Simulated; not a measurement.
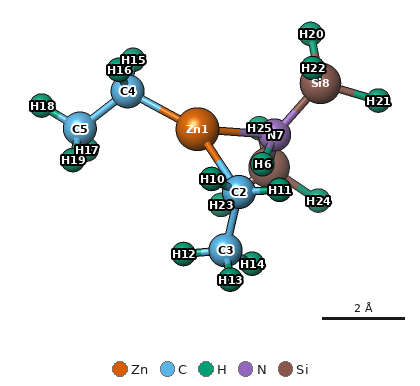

Fig. 1: The input geometry (ball-and-stick view, seen at a tilt; atoms are numbered from 1 in the order of the input). Sticks mark near contacts.

## Single-point calculation, with input and output: C4H17NSi2Zn

The run: single-point calculation of C4H17NSi2Zn. Method and program: RKS PBE0-D4/def2-TZVPP.

The geometry is a transition state. The reaction was set up to form Zn1–N7 and C2–H6 and to break Zn1–C2 and H6–N7 (atoms counted from 1 in the order of the input); sticks are drawn by distance alone. The geometry comes from this level: PBE0-D4/def2-TZVP.

The input
```yaml
crystal:
  periodic: [false, false, false]
  atoms:
    - {symbol: Zn, position_ang: [-0.217019, -0.765883, 0.213154]}
    - {symbol: C, position_ang: [1.796091, -0.495400, -0.605408]}
    - {symbol: C, position_ang: [1.821500, 0.167402, -1.978829]}
    - {symbol: C, position_ang: [-1.795045, -1.920898, 0.115219]}
    - {symbol: C, position_ang: [-2.457877, -1.969544, -1.259920]}
    - {symbol: H, position_ang: [1.145470, 0.417210, 0.309730]}
    - {symbol: N, position_ang: [0.361873, 1.093990, 1.112714]}
    - {symbol: Si, position_ang: [0.851127, 1.000656, 2.763462]}
    - {symbol: Si, position_ang: [-0.461199, 2.437725, 0.410330]}
    - {symbol: H, position_ang: [1.803120, -1.590451, -0.707083]}
    - {symbol: H, position_ang: [2.721470, -0.288625, -0.054127]}
    - {symbol: H, position_ang: [0.952308, -0.109756, -2.581995]}
    - {symbol: H, position_ang: [2.712005, -0.099961, -2.555645]}
    - {symbol: H, position_ang: [1.809077, 1.257760, -1.892964]}
    - {symbol: H, position_ang: [-2.507889, -1.571556, 0.868502]}
    - {symbol: H, position_ang: [-1.493776, -2.927031, 0.424654]}
    - {symbol: H, position_ang: [-2.804258, -0.983446, -1.581780]}
    - {symbol: H, position_ang: [-3.330798, -2.632225, -1.264865]}
    - {symbol: H, position_ang: [-1.774703, -2.335819, -2.031567]}
    - {symbol: H, position_ang: [-0.309447, 1.027006, 3.695609]}
    - {symbol: H, position_ang: [1.780366, 2.098557, 3.151344]}
    - {symbol: H, position_ang: [1.558685, -0.301904, 2.938637]}
    - {symbol: H, position_ang: [-0.824211, 2.059958, -0.988532]}
    - {symbol: H, position_ang: [0.381391, 3.666568, 0.360447]}
    - {symbol: H, position_ang: [-1.718259, 2.765766, 1.139011]}
basis:
  gaussian: {orbitals: def2-TZVPP}
hamiltonian: {xc: pbe0, dispersion: d4}
output: {orbitals: {seedname: orbitals}}
```

Hardware: 4 CPU threads and a GPU, shared host.

Run as:
```bash
dft run in.yaml --threads 4 --pin off --events-out ev --progress --plain --max-ram 66560MiB --backend cuda --devices 0, --max-vram 37GiB
```

Output
```
Functional definition: PBE0
  name "PBE0"
  cite "Adamo & Barone, J. Chem. Phys. 110, 6158 (1999) doi:10.1063/1.478522"
  cite "Perdew, Burke & Ernzerhof, Phys. Rev. Lett. 77, 3865 (1996) doi:10.1103/PhysRevLett.77.3865"
  parent pbe
  parameter a = 0.25
  parameter kappa = 0.804
  parameter beta = 0.06672455060314922
  exchange = (1 - a)*pbe_x(kappa = kappa, mu = beta*pi^2/3) + a*exact_x
  correlation = pbe_c(beta = beta)
3044 factors; their error is unknown
mean field evaluation 1: about -70050.1959 eV, gradient 1.0e2 eV
mean field evaluation 2: about -70023.3944 eV, gradient 1.6e2 eV
mean field evaluation 4: about -70071.7802 eV, gradient 1.1e1 eV
mean field evaluation 8: about -70071.9828 eV, gradient 4.6e-1 eV
mean field evaluation 16: about -70072.0793 eV, gradient 6.3e-4 eV
mean field -70072.07928207 eV, -2575.1014170549 hartree, gradient 6.4e-5 eV, S^2 0.000000; 0 other end points of the search recorded, 0 dependent functions left out
reference -70072.07933426 eV, -2575.1014189729 hartree; 53, 53 occupied and 488, 488 virtual orbitals, 3044 factors
Total energy: -70072.65978769 eV, -2575.1227502428 hartree
```

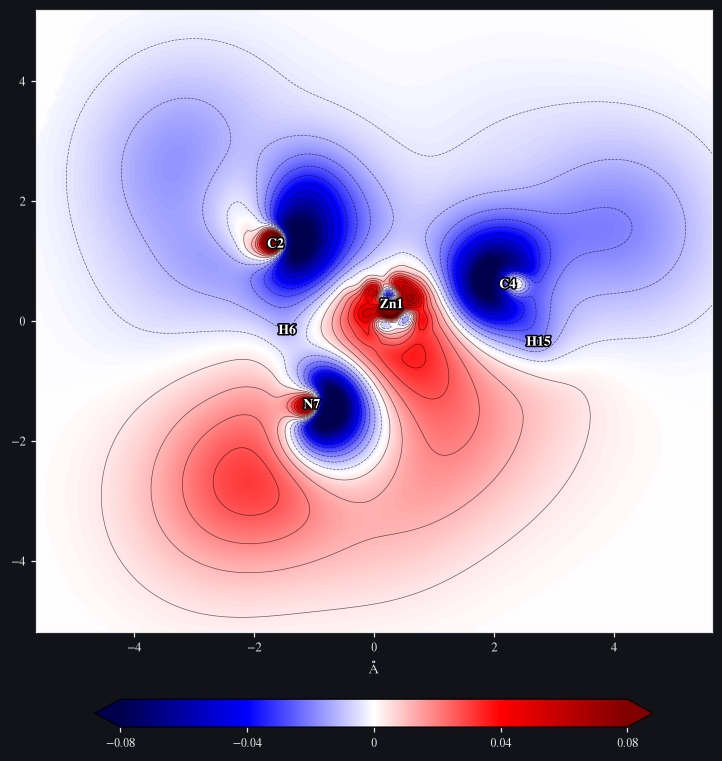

Fig. 2: One frontier orbital on the plane of atoms C2, Zn1 and N7 (values in Å⁻³ᐟ²; the overall sign is arbitrary). The LUMO, at −0.34 eV. It lies mainly on Zn1 (45 %) and Si8 (10 %).

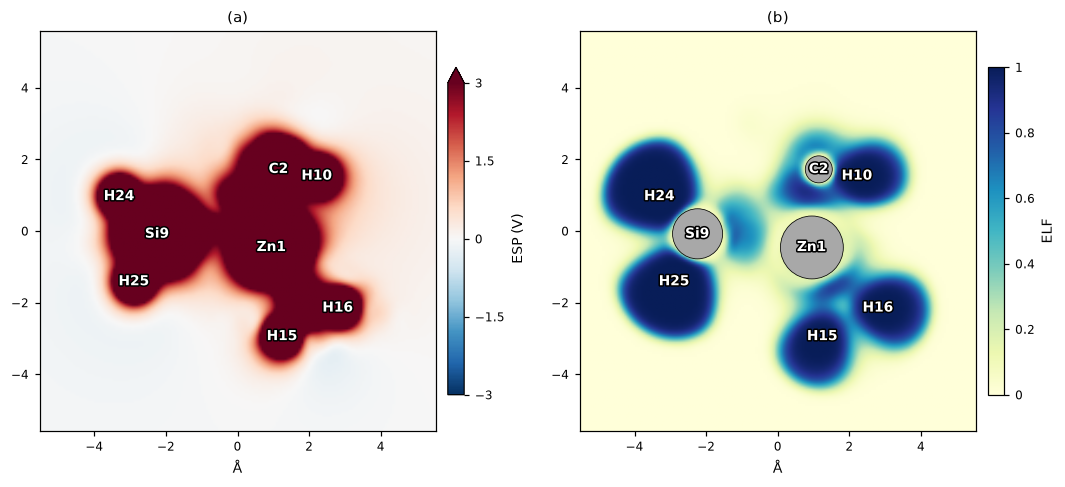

Fig. 3: (a) electrostatic potential; (b) ELF on the plane of atoms Zn1, C2 and H10. Grey discs, where drawn, cover atomic cores. Atoms in the plane: Zn, C, Si and H. C–Zn (2.19 Å): the ELF peaks at about 0.85 in the valence shell of C, 0.7 Å from its nucleus, and is about 0.35 at the midpoint. The potential has no marked negative region in this plane.

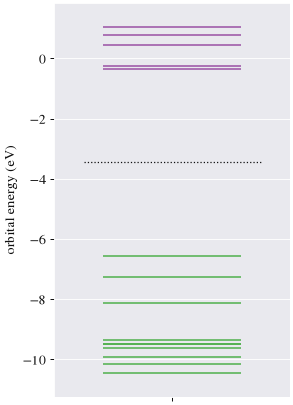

Fig. 4: Orbital energies near the frontier; the dotted line parts filled from empty levels, and levels within 0.02 eV of each other stand side by side. Highest filled −6.56 eV, lowest empty −0.34 eV, 6.22 eV apart.

Results in brief

```tsv
quantity	value
outcome	converged
total energy	−70072.6598 eV
mean-field energy	−70072.0793 eV
dispersion energy	−0.5805 eV
SCF solution under orbital rotations	stable
HOMO	−6.56 eV
LUMO	−0.34 eV
wall time	5.5 s (CPU time 5.8 s)
peak memory	1.1 GiB
```

Hardware used: one NVIDIA H100 GPU, with 4 threads of AMD EPYC 7R13. The machine and GPU were shared with other jobs. The program was a development build.
